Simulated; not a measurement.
**C2H6BN: single points with varied inputs**

Aim: run C2H6BN under a spread of inputs, and see what each costs and gives.

The runs use an electronic-structure code, Gaussian basis; the settings change from run to run.

## Step 1: The geometry

The geometry comes from an earlier relaxation with PBE0-D4 in a triple-zeta def2 set; it is a stationary point, not always the lowest conformer.

SMILES `[BH3-]C#[N+]C`, 10 atoms, charge 0, spin multiplicity 1.

Atoms are counted from 1 here; the program's logs count them from 0.

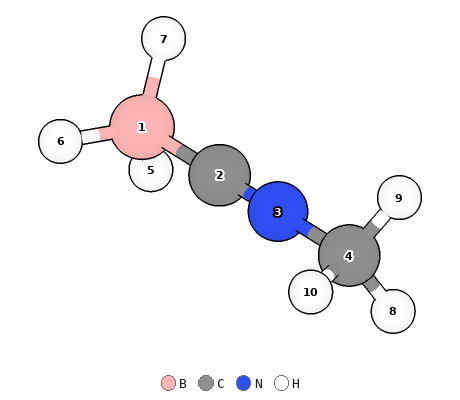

The structure; boron pink, carbon grey, nitrogen blue, hydrogen white; atoms are numbered from 1 in the order of the file.

Coordinates:

```
B    -1.0815    1.1900   -1.3045
C    -0.2805    0.3070   -0.3382
N     0.3226   -0.3572    0.3898
C     1.0583   -1.1644    1.2765
H    -1.4296    0.4657   -2.2125
H    -2.0181    1.6218   -0.6668
H    -0.3228    2.0631   -1.6686
H     1.1403   -2.1743    0.8723
H     2.0578   -0.7480    1.4093
H     0.5536   -1.2036    2.2428
```

## Step 2: CCSD(T)/6-31++G**

Contents of in.yaml:

```yaml
crystal:
  periodic: [false, false, false]
  atoms:
    - {symbol: B, position_ang: [-1.081478, 1.189964, -1.304463]}
    - {symbol: C, position_ang: [-0.280516, 0.306960, -0.338235]}
    - {symbol: N, position_ang: [0.322557, -0.357222, 0.389788]}
    - {symbol: C, position_ang: [1.058326, -1.164428, 1.276473]}
    - {symbol: H, position_ang: [-1.429555, 0.465658, -2.212542]}
    - {symbol: H, position_ang: [-2.018125, 1.621822, -0.666757]}
    - {symbol: H, position_ang: [-0.322846, 2.063115, -1.668613]}
    - {symbol: H, position_ang: [1.140271, -2.174319, 0.872292]}
    - {symbol: H, position_ang: [2.057760, -0.747950, 1.409308]}
    - {symbol: H, position_ang: [0.553606, -1.203609, 2.242750]}
basis:
  gaussian: {orbitals: "6-31++G**"}
hamiltonian: {xc: {name: HF}}
correlation: {method: ccsd_t}
```

Run with:

```sh
$ dft run in.yaml --threads 4 --pin off --events-out ev --progress --plain --max-ram 10444MiB
```

The program printed:

```text
Functional definition: HF
  name "HF"
  cite "Fock, Z. Phys. 61, 126 (1930) doi:10.1007/BF01340294"
  parent pbe
  exchange = exact_x
  correlation = 0
1019 factors; integrals over basis functions are off by at most 9.5e-4 eV
mean field evaluation 1: about -4306.0382 eV, gradient 2.7e1 eV
mean field evaluation 2: about -4306.0415 eV, gradient 2.7e1 eV
mean field evaluation 4: about -4308.2591 eV, gradient 3.3e0 eV
mean field evaluation 8: about -4308.2873 eV, gradient 1.3e-4 eV
mean field evaluation 16: about -4308.2842 eV, gradient 1.7e-1 eV
mean field -4308.28733263 eV, -158.3266392122 hartree, gradient 1.7e-6 eV, S^2 0.000000; 0 other end points of the search recorded, 0 dependent functions left out
4 core orbitals not correlated: weight in the atoms' cores, before any rotation towards them, 1.000 or more for the frozen orbitals, at most 0.000 for the correlated occupied ones
reference -4308.28733263 eV, -158.3266392122 hartree; 11, 11 occupied and 97, 97 virtual orbitals, 1019 factors
second order -14.68122292 eV of doubles, -0.00000000 eV of singles
cycle   1  -15.15571653 eV  change   -4.7e-1 eV  update   1.0e-1
cycle   2  -15.62022099 eV  change   -4.6e-1 eV  update   3.0e-2
cycle   3  -15.74088653 eV  change   -1.2e-1 eV  update   1.5e-2
cycle   4  -15.73800660 eV  change    2.9e-3 eV  update   3.6e-3
cycle   5  -15.73937979 eV  change   -1.4e-3 eV  update   1.3e-3
cycle   6  -15.73907532 eV  change    3.0e-4 eV  update   2.9e-4
cycle   7  -15.73897912 eV  change    9.6e-5 eV  update   8.9e-5
cycle   8  -15.73899586 eV  change   -1.7e-5 eV  update   3.2e-5
cycle   9  -15.73898052 eV  change    1.5e-5 eV  update   1.1e-5
perturbative correction -0.57025918 eV, -0.0209566383 hartree
Total energy: -4324.59657234 eV, -158.9259927166 hartree
```

Run time: 4 s. Hardware: 4 threads of Arm Neoverse V1, shared host; peak memory 0.55 GiB.

T1 0.013.

## Step 3: LC-wPBE/STO-3G

Options: multiplicity 3, high accuracy.

in.yaml: that of step 2 with these lines changed.

```diff
@@ -14,4 +14,5 @@
 basis:
-  gaussian: {orbitals: "6-31++G**"}
-hamiltonian: {xc: {name: HF}}
-correlation: {method: ccsd_t}
+  gaussian: {orbitals: STO-3G}
+magnetization: {spin_polarized: true, initial_magnetization: 2}
+hamiltonian: {xc: {name: LC-wPBE}}
+accuracy: high
```

The command is unchanged.

The program printed, shortened:

```text
Functional definition: LC-wPBE
  name "LC-wPBE"
  cite "Vydrov & Scuseria, J. Chem. Phys. 125, 234109 (2006) doi:10.1063/1.2409292"
  cite "Heyd & Scuseria, J. Chem. Phys. 120, 7274 (2004) doi:10.1063/1.1668634"
  cite "Ernzerhof & Perdew, J. Chem. Phys. 109, 3313 (1998) doi:10.1063/1.476928"
  cite "Perdew, Burke & Ernzerhof, Phys. Rev. Lett. 77, 3865 (1996) doi:10.1103/PhysRevLett.77.3865"
  parent pbe
[...]
492 factors; integrals over basis functions are off by at most 2.0e-8 eV
290 factors; integrals over basis functions are off by at most 9.7e-10 eV
[...]
mean field -4272.71639312 eV, -157.0194312959 hartree, gradient 2.9e-8 eV, S^2 2.006536; 6 other end points of the search recorded, 0 dependent functions left out
reference -4272.71639312 eV, -157.0194312959 hartree; 16, 14 occupied and 10, 12 virtual orbitals, 492 factors
Total energy: -4272.71639312 eV, -157.0194312959 hartree
```

Run time: 23 s. Hardware: 4 threads of Arm Neoverse V1, shared host; peak memory 0.41 GiB.

⟨S²⟩ 2.007.

## Step 4: r2SCAN/cc-pVTZ-DK

Options: multiplicity 3, restricted open-shell orbitals, D4 dispersion.

in.yaml: that of step 3 with these lines changed.

```diff
@@ -14,5 +14,4 @@
 basis:
-  gaussian: {orbitals: STO-3G}
-magnetization: {spin_polarized: true, initial_magnetization: 2}
-hamiltonian: {xc: {name: LC-wPBE}}
-accuracy: high
+  gaussian: {orbitals: cc-pVTZ-DK}
+magnetization: {spin_polarized: false, initial_magnetization: 2}
+hamiltonian: {xc: {name: r2SCAN}, dispersion: d4}
```

Launched as before.

The program printed, shortened:

```text
Functional definition: r2SCAN
  name "r2SCAN"
  cite "Furness, Kaplan, Ning, Perdew & Sun, J. Phys. Chem. Lett. 11, 8208 (2020) doi:10.1021/acs.jpclett.0c02405"
  cite "Furness, Kaplan, Ning, Perdew & Sun, J. Phys. Chem. Lett. 11, 9248 (2020) doi:10.1021/acs.jpclett.0c03077"
  parent r2scan
[...]
1081 factors; their error is unknown
[...]
mean field -4331.59754542 eV, -159.1832737320 hartree, gradient 6.8e-6 eV, S^2 2.000000; 18 other end points of the search recorded, 0 dependent functions left out
reference -4331.59756091 eV, -159.1832743013 hartree; 16, 14 occupied and 188, 190 virtual orbitals, 1081 factors
Total energy: -4331.63214165 eV, -159.1845451200 hartree
Relativity: scalar
```

Run time: 55 s. Hardware: 4 threads of Arm Neoverse V1, shared host; peak memory 0.61 GiB.

## Step 5: wB97X/6-31G

Options: atoms shaken by 0.15 Å.

Contents of in.yaml:

```yaml
crystal:
  periodic: [false, false, false]
  atoms:
    - {symbol: B, position_ang: [-1.243351, 1.276558, -1.067294]}
    - {symbol: C, position_ang: [-0.147589, 0.299015, -0.276647]}
    - {symbol: N, position_ang: [0.428940, -0.173216, 0.500449]}
    - {symbol: C, position_ang: [1.163222, -1.371092, 1.173985]}
    - {symbol: H, position_ang: [-1.327890, 0.312851, -2.418354]}
    - {symbol: H, position_ang: [-1.888290, 1.547667, -0.747270]}
    - {symbol: H, position_ang: [-0.619143, 2.073983, -1.695059]}
    - {symbol: H, position_ang: [1.108794, -1.865424, 0.631814]}
    - {symbol: H, position_ang: [1.891248, -0.915477, 1.699116]}
    - {symbol: H, position_ang: [0.632564, -1.354795, 2.171799]}
basis:
  gaussian: {orbitals: 6-31G}
hamiltonian: {xc: {name: wB97X}}
```

Launched as before.

The program printed, shortened:

```text
Functional definition: wB97X
  name "wB97X"
  cite "Chai & Head-Gordon, J. Chem. Phys. 128, 084106 (2008) doi:10.1063/1.2834918"
  cite "Becke, J. Chem. Phys. 107, 8554 (1997) doi:10.1063/1.475007"
[...]
  # The coefficients of nought are those of the uniform gas.
[...]
      + exact_x_lr(omega)
[...]
      + integral(e_c_pw_opposite_spin*poly(b97_u_opposite, 1, cos1, cos2, cos3, cos4))
704 factors; integrals over basis functions are off by at most 2.0e-4 eV
233 factors; integrals over basis functions are off by at most 8.5e-6 eV
[...]
mean field -4320.80137127 eV, -158.7865216499 hartree, gradient 3.1e-5 eV, S^2 0.000000; 0 other end points of the search recorded, 0 dependent functions left out
reference -4320.80134943 eV, -158.7865208472 hartree; 15, 15 occupied and 33, 33 virtual orbitals, 704 factors
Total energy: -4320.80134943 eV, -158.7865208472 hartree
```

It took 0.9 s on 4 threads of Arm Neoverse V1, shared host; peak memory 0.41 GiB.

## Step 6: B2GP-PLYP/cc-pVDZ

Options: a point charge of -1.00 e beside it.

Contents of in.yaml:

```yaml
crystal:
  periodic: [false, false, false]
  atoms:
    - {symbol: B, position_ang: [-1.081478, 1.189964, -1.304463]}
    - {symbol: C, position_ang: [-0.280516, 0.306960, -0.338235]}
    - {symbol: N, position_ang: [0.322557, -0.357222, 0.389788]}
    - {symbol: C, position_ang: [1.058326, -1.164428, 1.276473]}
    - {symbol: H, position_ang: [-1.429555, 0.465658, -2.212542]}
    - {symbol: H, position_ang: [-2.018125, 1.621822, -0.666757]}
    - {symbol: H, position_ang: [-0.322846, 2.063115, -1.668613]}
    - {symbol: H, position_ang: [1.140271, -2.174319, 0.872292]}
    - {symbol: H, position_ang: [2.057760, -0.747950, 1.409308]}
    - {symbol: H, position_ang: [0.553606, -1.203609, 2.242750]}
basis:
  gaussian: {orbitals: cc-pVDZ, point_charges: [{charge: -1.00, position_ang: [5.473, -0.402, -0.806]}]}
hamiltonian: {xc: {name: B2GP-PLYP}}
```

Same command.

The program printed, shortened:

```text
Functional definition: B2GP-PLYP
  name "B2GP-PLYP"
  cite "Karton, Tarnopolsky, Lamère, Schatz & Martin, J. Phys. Chem. A 112, 12868 (2008) doi:10.1021/jp801805p"
  cite "Becke, Phys. Rev. A 38, 3098 (1988) doi:10.1103/PhysRevA.38.3098"
  cite "Lee, Yang & Parr, Phys. Rev. B 37, 785 (1988) doi:10.1103/PhysRevB.37.785"
[...]
790 factors; integrals over basis functions are off by at most 9.5e-4 eV
[...]
mean field -4325.26694661 eV, -158.9506285167 hartree, gradient 4.2e-6 eV, S^2 0.000000; 0 other end points of the search recorded, 0 dependent functions left out
4 core orbitals not correlated: weight in the atoms' cores, before any rotation towards them, 1.000 or more for the frozen orbitals, at most 0.000 for the correlated occupied ones
reference -4325.26707423 eV, -158.9506332065 hartree; 11, 11 occupied and 71, 71 virtual orbitals, 790 factors
second order -16.85247743 eV of doubles, -0.00000000 eV of singles
Total energy: -4331.33396610 eV, -159.1735873706 hartree
```

Run time: 0.85 s. Hardware: 4 threads of Arm Neoverse V1, shared host; peak memory 0.41 GiB.

## Step 7: LC-wPBE/6-31++G**

This run has atoms shaken by 0.15 Å, density fitting with def2-universal-jkfit.

Contents of in.yaml:

```yaml
crystal:
  periodic: [false, false, false]
  atoms:
    - {symbol: B, position_ang: [-1.004516, 1.061921, -1.133435]}
    - {symbol: C, position_ang: [-0.187797, -0.097182, -0.231515]}
    - {symbol: N, position_ang: [0.282484, -0.266635, 0.519759]}
    - {symbol: C, position_ang: [1.107034, -1.070912, 1.450401]}
    - {symbol: H, position_ang: [-1.466344, 0.233997, -2.131043]}
    - {symbol: H, position_ang: [-1.909361, 1.603510, -0.596379]}
    - {symbol: H, position_ang: [-0.290816, 1.974200, -1.516357]}
    - {symbol: H, position_ang: [1.200184, -2.376451, 0.896871]}
    - {symbol: H, position_ang: [2.173030, -0.858623, 1.356799]}
    - {symbol: H, position_ang: [0.515290, -1.171818, 2.635341]}
basis:
  gaussian: {orbitals: "6-31++G**", fitting: {mean_field: def2-universal-jkfit}}
hamiltonian: {xc: {name: LC-wPBE}}
```

The command is unchanged.

The program printed, shortened:

```text
Functional definition: LC-wPBE
  name "LC-wPBE"
  cite "Vydrov & Scuseria, J. Chem. Phys. 125, 234109 (2006) doi:10.1063/1.2409292"
  cite "Heyd & Scuseria, J. Chem. Phys. 120, 7274 (2004) doi:10.1063/1.1668634"
  cite "Ernzerhof & Perdew, J. Chem. Phys. 109, 3313 (1998) doi:10.1063/1.476928"
  cite "Perdew, Burke & Ernzerhof, Phys. Rev. Lett. 77, 3865 (1996) doi:10.1103/PhysRevLett.77.3865"
  parent pbe
[...]
410 factors; integrals over basis functions are off by at most 3.7e-1 eV
410 factors; integrals over basis functions are off by at most 7.1e-4 eV
[...]
mean field -4323.37163264 eV, -158.8809770128 hartree, gradient 2.6e-5 eV, S^2 0.000000; 0 other end points of the search recorded, 0 dependent functions left out
reference -4323.37163265 eV, -158.8809770133 hartree; 15, 15 occupied and 97, 97 virtual orbitals, 410 factors
Total energy: -4323.37163265 eV, -158.8809770133 hartree
```

Run time: 0.8 s. Hardware: 4 threads of Arm Neoverse V1, shared host; peak memory 0.41 GiB.

## Step 8: wPBEh/def2-mTZVPP

This run has atoms shaken by 0.08 Å.

Contents of in.yaml:

```yaml
crystal:
  periodic: [false, false, false]
  atoms:
    - {symbol: B, position_ang: [-1.215998, 1.166642, -1.312431]}
    - {symbol: C, position_ang: [-0.274684, 0.187993, -0.250704]}
    - {symbol: N, position_ang: [0.418453, -0.205932, 0.564562]}
    - {symbol: C, position_ang: [0.990011, -1.210985, 1.203308]}
    - {symbol: H, position_ang: [-1.466058, 0.432823, -2.003689]}
    - {symbol: H, position_ang: [-2.103292, 1.787545, -0.825027]}
    - {symbol: H, position_ang: [-0.371720, 2.050496, -1.706435]}
    - {symbol: H, position_ang: [1.057170, -2.267554, 0.729109]}
    - {symbol: H, position_ang: [1.980815, -0.745815, 1.414988]}
    - {symbol: H, position_ang: [0.513570, -1.234312, 2.158738]}
basis:
  gaussian: {orbitals: def2-mTZVPP}
hamiltonian: {xc: {name: wPBEh}}
output: {forces: true}
```

Same command.

The program printed, shortened:

```text
Functional definition: wPBEh
  name "wPBEh"
  cite "Heyd, Scuseria & Ernzerhof, J. Chem. Phys. 118, 8207 (2003) doi:10.1063/1.1564060"
  cite "Krukau, Vydrov, Izmaylov & Scuseria, J. Chem. Phys. 125, 224106 (2006) doi:10.1063/1.2404663"
  cite "Heyd & Scuseria, J. Chem. Phys. 120, 7274 (2004) doi:10.1063/1.1668634"
  cite "Ernzerhof & Perdew, J. Chem. Phys. 109, 3313 (1998) doi:10.1063/1.476928"
  cite "Perdew, Burke & Ernzerhof, Phys. Rev. Lett. 77, 3865 (1996) doi:10.1103/PhysRevLett.77.3865"
  parent pbe
[...]
1029 factors; integrals over basis functions are off by at most 1.3e-3 eV
90 factors; integrals over basis functions are off by at most 5.6e-7 eV
[...]
mean field -4331.58463269 eV, -159.1827991980 hartree, gradient 5.9e-5 eV, S^2 0.000000; 0 other end points of the search recorded, 0 dependent functions left out
[...]
Atom 0 at    -1.215998     1.166642    -1.312431 Å, force     3.655481     3.333060     3.809230 eV/Å
Atom 1 at    -0.274684     0.187993    -0.250704 Å, force    -3.016790     4.220272    -2.367288 eV/Å
Atom 2 at     0.418453    -0.205932     0.564562 Å, force    -1.441662     0.087502    -2.020133 eV/Å
Atom 3 at     0.990011    -1.210985     1.203308 Å, force     3.678549    -2.337305     2.292112 eV/Å
Atom 4 at    -1.466058     0.432823    -2.003689 Å, force    -1.634258    -3.719427    -4.317410 eV/Å
Atom 5 at    -2.103292     1.787545    -0.825027 Å, force    -0.351295    -0.315094     0.758919 eV/Å
Atom 6 at    -0.371720     2.050496    -1.706435 Å, force    -0.503484    -1.148096     0.248043 eV/Å
Atom 7 at     1.057170    -2.267554     0.729109 Å, force    -0.265929     2.059427     0.410329 eV/Å
Atom 8 at     1.980815    -0.745815     1.414988 Å, force     0.164799    -1.435220     0.198827 eV/Å
Atom 9 at     0.513570    -1.234312     2.158738 Å, force    -0.285412    -0.745118     0.987370 eV/Å
Dipole moment:     0.669051    -0.830575     0.813950 e Å
```

Run time: 1.2 s. Hardware: 4 threads of Arm Neoverse V1, shared host; peak memory 0.41 GiB.

Largest force 6.244 eV/Å, dipole 6.44 D.

## Step 9: SPW92/def2-mTZVP

Set apart from the defaults: charge +1, multiplicity 2, atoms shaken by 0.03 Å, high accuracy, the search for lower states set to full.

Contents of in.yaml:

```yaml
crystal:
  periodic: [false, false, false]
  atoms:
    - {symbol: B, position_ang: [-1.068387, 1.171238, -1.307408]}
    - {symbol: C, position_ang: [-0.195962, 0.291269, -0.343966]}
    - {symbol: N, position_ang: [0.326126, -0.387290, 0.418254]}
    - {symbol: C, position_ang: [1.040080, -1.165553, 1.318859]}
    - {symbol: H, position_ang: [-1.430191, 0.473972, -2.216199]}
    - {symbol: H, position_ang: [-2.044892, 1.591365, -0.707064]}
    - {symbol: H, position_ang: [-0.272967, 2.017419, -1.695492]}
    - {symbol: H, position_ang: [1.167414, -2.163572, 0.907493]}
    - {symbol: H, position_ang: [2.060856, -0.722162, 1.409525]}
    - {symbol: H, position_ang: [0.583232, -1.168201, 2.206019]}
basis:
  gaussian: {orbitals: def2-mTZVP}
total_charge: 1
magnetization: {spin_polarized: true, initial_magnetization: 1}
hamiltonian: {xc: {name: SPW92}}
accuracy: high
scf: {lower_state_search: full}
```

Launched as before.

The program printed, shortened:

```text
Functional definition: SPW92
  name "SPW92"
  cite "Dirac, Proc. Camb. Phil. Soc. 26, 376 (1930) doi:10.1017/S0305004100016108"
  cite "Slater, Phys. Rev. 81, 385 (1951) doi:10.1103/PhysRev.81.385"
  cite "Perdew & Wang, Phys. Rev. B 45, 13244 (1992) doi:10.1103/PhysRevB.45.13244"
[...]
1961 factors; integrals over basis functions are off by at most 1.5e-8 eV
[...]
mean field -4287.27711286 eV, -157.5545278767 hartree, gradient 2.8e-8 eV, S^2 0.752479; 8 other end points of the search recorded, 0 dependent functions left out
reference -4287.27711726 eV, -157.5545280384 hartree; 15, 14 occupied and 79, 80 virtual orbitals, 1961 factors
Total energy: -4287.27711726 eV, -157.5545280384 hartree
```

It took 4.2 s on 4 threads of Arm Neoverse V1, shared host; peak memory 0.41 GiB.

⟨S²⟩ 0.752.

## Step 10: BLYP/6-31G*

Options: charge -1, multiplicity 2, finite nuclei, D3(BJ) dispersion.

Contents of in.yaml:

```yaml
crystal:
  periodic: [false, false, false]
  atoms:
    - {symbol: B, position_ang: [-1.081478, 1.189964, -1.304463]}
    - {symbol: C, position_ang: [-0.280516, 0.306960, -0.338235]}
    - {symbol: N, position_ang: [0.322557, -0.357222, 0.389788]}
    - {symbol: C, position_ang: [1.058326, -1.164428, 1.276473]}
    - {symbol: H, position_ang: [-1.429555, 0.465658, -2.212542]}
    - {symbol: H, position_ang: [-2.018125, 1.621822, -0.666757]}
    - {symbol: H, position_ang: [-0.322846, 2.063115, -1.668613]}
    - {symbol: H, position_ang: [1.140271, -2.174319, 0.872292]}
    - {symbol: H, position_ang: [2.057760, -0.747950, 1.409308]}
    - {symbol: H, position_ang: [0.553606, -1.203609, 2.242750]}
basis:
  gaussian: {orbitals: "6-31G*", nuclear_model: gaussian}
total_charge: -1
magnetization: {spin_polarized: true, initial_magnetization: 1}
hamiltonian: {xc: {name: BLYP}, dispersion: d3bj}
output: {forces: true}
```

Same command.

The program printed, shortened:

```text
Functional definition: BLYP
  name "BLYP"
  cite "Becke, Phys. Rev. A 38, 3098 (1988) doi:10.1103/PhysRevA.38.3098"
  cite "Lee, Yang & Parr, Phys. Rev. B 37, 785 (1988) doi:10.1103/PhysRevB.37.785"
[...]
919 factors; their error is unknown
[...]
mean field -4332.40535368 eV, -159.2129601379 hartree, gradient 1.1e-9 eV, S^2 0.751994; 4 other end points of the search recorded, 0 dependent functions left out
[...]
reference -4332.40569540 eV, -159.2129726960 hartree; 16, 15 occupied and 56, 57 virtual orbitals, 919 factors
Total energy: -4332.71304146 eV, -159.2242674554 hartree
Atom 0 at    -1.081478     1.189964    -1.304463 Å, force     0.471506    -0.456582     0.287891 eV/Å
Atom 1 at    -0.280516     0.306960    -0.338235 Å, force    -4.016506     4.362044    -4.376197 eV/Å
Atom 2 at     0.322557    -0.357222     0.389788 Å, force     4.473717    -5.282936     6.336444 eV/Å
Atom 3 at     1.058326    -1.164428     1.276473 Å, force    -2.172767     2.046783    -1.636352 eV/Å
Atom 4 at    -1.429555     0.465658    -2.212542 Å, force    -0.575925     0.034914    -0.995671 eV/Å
Atom 5 at    -2.018125     1.621822    -0.666757 Å, force    -0.472788     0.287766     0.102054 eV/Å
Atom 6 at    -0.322846     2.063115    -1.668613 Å, force     0.058884     0.840530    -0.636606 eV/Å
Atom 7 at     1.140271    -2.174319     0.872292 Å, force     0.632452    -1.777265    -0.125903 eV/Å
Atom 8 at     2.057760    -0.747950     1.409308 Å, force     1.762053     0.049037     0.527804 eV/Å
Atom 9 at     0.553606    -1.203609     2.242750 Å, force    -0.160624    -0.104292     0.516537 eV/Å
Dipole moment:     0.652279    -0.774758     0.964640 e Å
```

Run time: 20 s. Hardware: 4 threads of Arm Neoverse V1, shared host; peak memory 0.41 GiB.

Largest force 9.385 eV/Å, ⟨S²⟩ 0.752.

## Step 11: All runs side by side

```csv
level,charge,multiplicity,geometry,functions,energy (eV),time
CCSD(T)/6-31++G**,0,1,relaxed,112,-4324.597,4 s
LC-wPBE/STO-3G,0,3,relaxed,26,-4272.716,23 s
r2SCAN/cc-pVTZ-DK,0,3,relaxed,204,-4331.632,55 s
wB97X/6-31G,0,1,shaken,48,-4320.801,0.9 s
B2GP-PLYP/cc-pVDZ,0,1,"relaxed, point charge",86,-4331.334,0.85 s
LC-wPBE/6-31++G**,0,1,shaken,112,-4323.372,0.8 s
wPBEh/def2-mTZVPP,0,1,shaken,111,-4331.585,1.2 s
SPW92/def2-mTZVP,1,2,shaken,94,-4287.277,4.2 s
BLYP/6-31G*,-1,2,relaxed,72,-4332.713,20 s
```

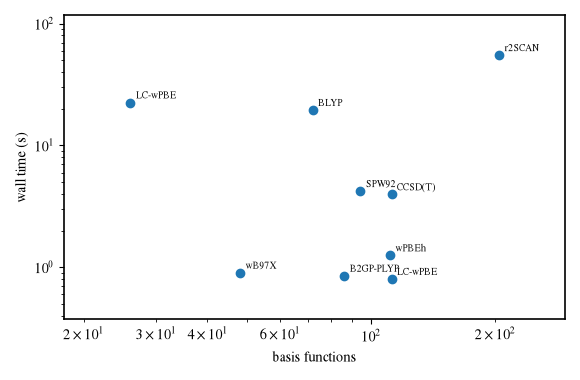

Wall time against the number of basis functions (shared host).

## Step 12: Outcome

| quantity | value |
| --- | --- |
| runs | 9 |
| quickest | LC-wPBE/6-31++G**, 0.8 s |
| slowest | r2SCAN/cc-pVTZ-DK, 55 s |

What this shows: The runs differ in state or geometry as well as level, so their energies can't be set against each other. r2SCAN/cc-pVTZ-DK took 69 times as long as LC-wPBE/6-31++G**. The jobs differ in tasks and options as well as level.
